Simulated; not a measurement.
# The crystal structure of Sr₄Nb₂O₉

Sr₄Nb₂O₉, hexagonal, space group P6₃/m (No. 176), with a = 5.883 Å and c = 15.691 Å. Cell and atoms were relaxed with r²SCAN.

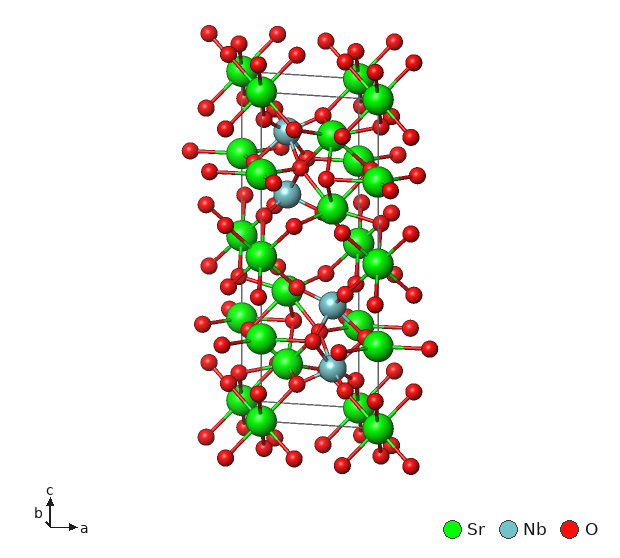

Thin lines mark the conventional cell. Atoms beyond the cell are drawn where they complete the neighbours of those inside.

Of the 8 Sr atoms in the cell, 4 have six O neighbours, three at 2.46 Å and three at 2.60 Å. 2 have three O neighbours, 2.53 Å away, in a flat triangle. The other 2 have six O neighbours, 2.47 Å away, at the corners of a distorted octahedron. Around each Nb lie six O, three at 1.88 Å and three at 2.17 Å. The bonds link all atoms into one three-dimensional net.

The conventional cell holds 2 formula units in 470.4 Å³, which makes a density of 4.80 g/cm³. Whether Sr₄Nb₂O₉ takes this structure at room conditions isn't tested here.

Run time: 5.5 min on 4 threads of Arm Neoverse V2, shared host (cell relaxation, r2SCAN, Sr4Nb2O9, 30 atoms, k-mesh 5×5×2, cutoff 500 eV).
